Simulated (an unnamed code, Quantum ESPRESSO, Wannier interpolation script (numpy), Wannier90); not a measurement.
# ZnPt: Hall conductivities by two programs, part 2 of 2

The same cell of ZnPt goes through two programs. Which numbers are robust?

unnamed code, and Quantum ESPRESSO with Wannier90; PBE, plane waves, spinors with spin–orbit coupling; Wannier interpolation.

So far. Step 4 (Interpolation on dense meshes): On the meshes from coarse to fine the spin Hall component z:xy at 100 K reads 294, 295 and 291 (hbar/e) S/cm. The last step changes it by about 1 %, so at the Fermi energy the sum has settled for this model. Step 5 (The state with spin–orbit coupling, Quantum ESPRESSO): The run, held to time reversal, converged; its Fermi energy lies at 20.28 eV on this program's zero.

**9. Sums over the zone**

Level of this step: Wannier interpolation of PBE plane-wave DFT on spinors with spin-orbit coupling, PseudoDojo norm-conserving fully relativistic potentials; rigid bands, intrinsic parts (Wannier interpolation script (numpy)).

The same sums are made on Wannier90's model.

A script takes Wannier90's subspace and gauge as they are, with no iterations of its own, and reads the exact spin matrices. Pairs of states closer than 0.02 eV are damped in the spin and orbital sums (the key broadening serves the optics alone). Meshes are rounded to multiples of the Wannier mesh, and the results are averaged over the point group, which imposes its zeros and equalities. The key l_leaves_out drops the listed p shells from the orbital operator. 

Contents of berry.in:

```
seed = w
model = wannier90
reduce_mesh = true
fermi_energy = 20.27906
temperature = 100
threads = 4
electrons = 22
meshes = 25 25 20  50 50 40  75 75 60
outer_window = 9.55 62.5
frozen_window = 9.55 23.28
l_leaves_out = 2 5  # p shells of the metals
broadening = 0.05
```

Command:

```console
$ python berry.py berry.in
```

Log:

```text
Wannier interpolation of Berry-phase quantities

 bands 74, functions 36, k-points 100 (5 5 4), neighbours 6
 states in the outer window: 66 to 72; frozen: 22 to 24
 subspace: Omega_I = 22.8926 A^2 [...]; least singular value of the projections 1.80e-01; [...]; share on the trial orbitals 0.9694
 total spread 41.6050 A^2
   n      centre (A)                     spread (A^2)
   1    1.4320    1.4320    1.7550     1.4311
   2    1.4320    1.4320    1.7550     1.4311
   3    1.4320    1.4320    1.7550     1.4499
   4    1.4320    1.4320    1.7550     1.4499
   5    1.4320    1.4320    1.7550     1.4396
   6    1.4320    1.4320    1.7550     1.4396
[...]
sums are averaged over 32 operations of the point group (16 with time reversal)
 Fermi level of the model for 22 electrons at 100 K: 20.1340 eV (-145 meV from the typed one)
 model ready after 10 s

 anomalous Hall conductivity at the Fermi level (S/cm)
   mesh            T = 0: yz          zx          xy    |  T: yz          zx          xy       seconds   points summed
   25   25   20          0.0         0.0         0.0  |         0.0         0.0         0.0      12.4     12500
   50   50   40          0.0         0.0         0.0  |         0.0         0.0         0.0      10.8     12600
   75   75   60          0.0         0.0         0.0  |         0.0         0.0         0.0      22.6     28800
 mesh 25 25 20: spin Hall z:xy x:yz y:zx     277.3     515.9     448.1; orbital     856.6     648.8    1493.6; Nernst   0.000   0.000   0.000
 mesh 50 50 40: spin Hall z:xy x:yz y:zx     280.7     526.5     460.3; orbital     852.9     655.1    1491.0; Nernst   0.000   0.000   0.000
 mesh 75 75 60: spin Hall z:xy x:yz y:zx     280.6     522.8     457.0; orbital     853.7     653.9    1489.1; Nernst   0.000   0.000   0.000
 largest part removed by the averaging on the shifted mesh 25 25 20 (noise of model and mesh): ahc 0, shc 10, ohc 2

 at the Fermi level, T = 100 K: states below 21.998, density of states 0.467 /eV a cell
[...]
plasma energies xx yy zz (eV):    6.680    6.680    7.804
[...]
spin Hall conductivity ((hbar/e) S/cm); rows current, columns field
   x         0.0        0.0        0.0
             0.0        0.0      522.8
             0.0     -457.0        0.0
   y         0.0        0.0     -522.8
             0.0        0.0        0.0
           457.0        0.0        0.0
   z         0.0      280.6        0.0
          -280.6        0.0        0.0
             0.0        0.0        0.0
 orbital (atom-centred) Hall conductivity ((hbar/e) S/cm); rows current, columns field
   x         0.0        0.0        0.0
             0.0        0.0      653.9
             0.0    -1489.1        0.0
   y         0.0        0.0     -653.9
             0.0        0.0        0.0
          1489.1        0.0        0.0
   z         0.0      853.7        0.0
          -853.7        0.0        0.0
             0.0        0.0        0.0
[...]
done after 56 s
```

It took 56 s on 4 threads of Intel Xeon Platinum 8488C (Sapphire Rapids), shared host; peak memory 0.46 GiB.

Counting electrons on the dense mesh moves the Fermi energy by -145 meV from the typed one; the mesh and smearing of the self-consistent run and the miss of the model all enter. All sums of the script use the moved value.

The model follows the run's bands within 1.5 eV of the Fermi energy to 18 meV r.m.s. and 56 meV at worst, inside the 50 and 400 meV that were set as limits.

On the meshes from coarse to fine the spin Hall component z:xy at 100 K reads 277, 281 and 281 (hbar/e) S/cm. The last step changes it by under 1 %, so at the Fermi energy the sum has settled for this model.

**10. Side by side**

Potentials: PAW in the unnamed code, norm-conserving in Quantum ESPRESSO. Cutoffs 420 and 966 eV, self-consistent meshes 7×7×6 and 7×7×6, smearing 0.05 and 0.05 eV.

```
                                              quantity  unnamed  Quantum ESPRESSO
                spin Hall conductivity ((hbar/e) S/cm)      291               281
miss along the path near the Fermi energy, r.m.s. (eV)  0.02162            0.0185
```

The runs together, line y:zx. Spin Hall conductivity, y:zx against shift of the Fermi energy, zero at the neutral filling; values in (hbar/e) S/cm:

```
shift of the Fermi energy (eV)  unnamed  Quantum ESPRESSO
                          -1.4    1301              1286
                          -1.2    1408              1403
                          -1.0    1276              1281
                          -0.8     942               952
                          -0.6     718               719
                          -0.4     591               592
                          -0.2     506               507
                           0.0     458               457
                           0.2     453               452
                           0.4     426               429
                           0.6     401               404
                           0.8     373               377
                           1.0     349               353
                           1.2     332               332
                           1.4     317               318
```

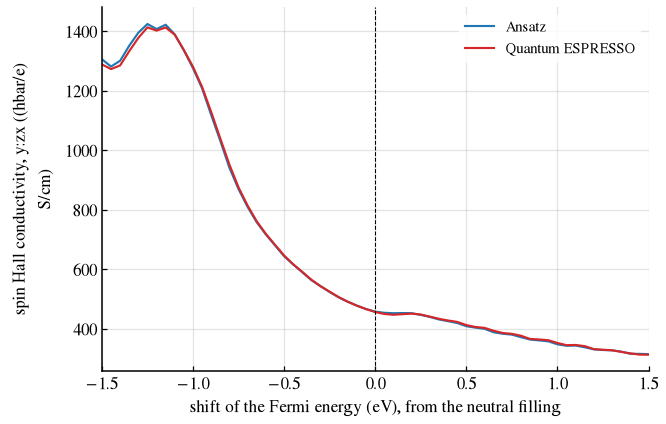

Spin Hall conductivity, y:zx, plotted against shift of the Fermi energy.

**11. A check by hand**

The volume an atom is 14.40 Å³, and its cube root, d = 2.43 Å, serves as a length scale. One conductance quantum over that length gives (e²/h)/d = 3.874×10⁻⁵ S / 2.43×10⁻⁸ cm = 1594 S/cm. The computed 281 (ħ/e) × S/cm is 0.18 of that. For a sample with a resistivity of 50 μΩ cm (σ = 2×10⁴ S/cm, a value assumed for the example) the spin Hall angle, θ = (2e/ħ) σ_s/σ, would be 2 × 281/20000 = 2.8 %; authors who leave out the factor 2 quote half of that.

**12. Outcome**

```yaml
spin_hall_conductivity_dft: 291 (hbar/e) S/cm
spin_hall_conductivity_quantum_espresso: 281 (hbar/e) S/cm
```

**Reading.** The spin Hall conductivities, 291 and 281, differ by 3.4 % of the larger. Over the scan the two curves (y:zx) lie furthest apart at a shift of -1.35 eV (1352 against 1334), which is 1.3 % of the larger curve's peak. Both models are summed by one script on like meshes, so this tests the states and the Wannier functions, not the sum. The spin operators differ too: projected for the unnamed code, exact for Quantum ESPRESSO. postw90, at 0 K, on coarse meshes and at the typed Fermi energy (+145 meV from the one used above), gives a spin Hall component z:xy of 191 on 20×20×16; sums at 0 K on such meshes scatter, so these are rough checks. The orbital Hall values in the logs, -140 and 854, rest on different operators (the key l_leaves_out is set in one alone) and can't be compared. Only the intrinsic part is computed; wherever there are carriers, scattering adds side-jump and skew parts of either sign.

[Logs and program files are shortened in this print: banners, set-up blocks, solver, clock and traceback lines can be left out without a mark of their own.]

[Logs are printed without paths, hosts, clocks, repeated set-up lines and the standing remarks that a program may print on its own settings, such as how far it seeks lower states.]

[Hosts, paths, dates, database ids (printed as entryN), source tags and the programs' standing remarks are cut or masked in the printed files.]

[Where a cell is said to come from a database of computed structures, the database is the Materials Project.]

[Lattice constants of own cells that a recipe calls measured were typed without a cited source.]

[This study's Quantum ESPRESSO runs used version 7.5.]
